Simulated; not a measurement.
# Relaxation around Au on the Ba site in BaO

Au on the Ba site in BaO, a crystal with space group Fm3̄m: charge state +1, in a supercell of 54 atoms whose total spin moment was set to 2 μB. The atoms were relaxed with r²SCAN.

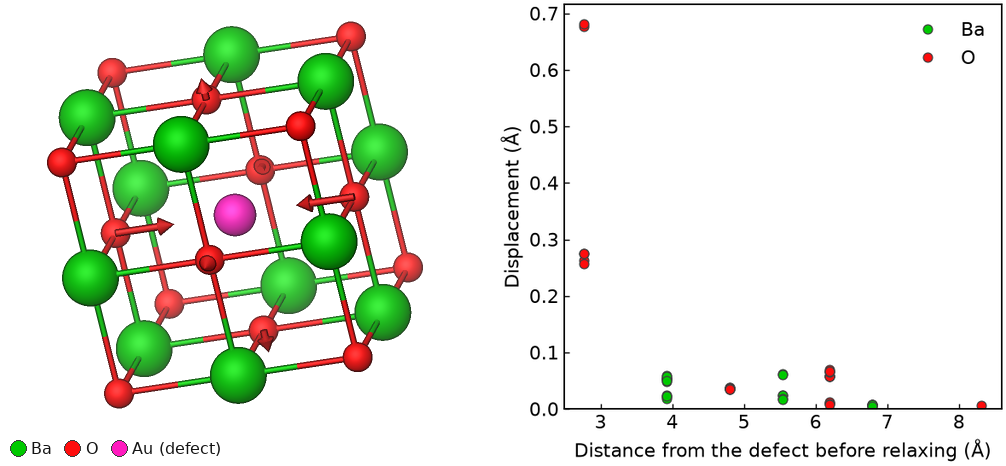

Left: the surroundings of the defect before relaxing, with arrows 2 times as long as the displacements. Right: how far each other atom moves.

The nearest neighbours of the Au atom are six O. Some of them move toward it and others away: O from 2.77 Å to 2.09–3.05 Å. The largest displacement of another atom is 0.68 Å; beyond 5.9 Å, half the shortest distance between a defect and its periodic image, no atom moves by more than 0.07 Å.

Measured cost: 15 min on 4 threads of Arm Neoverse V2, shared host (relaxation of atoms, r2SCAN, spin-polarised, Ba26AuO27, 54 atoms, charge +1, k-mesh 1×1×1, cutoff 500 eV).
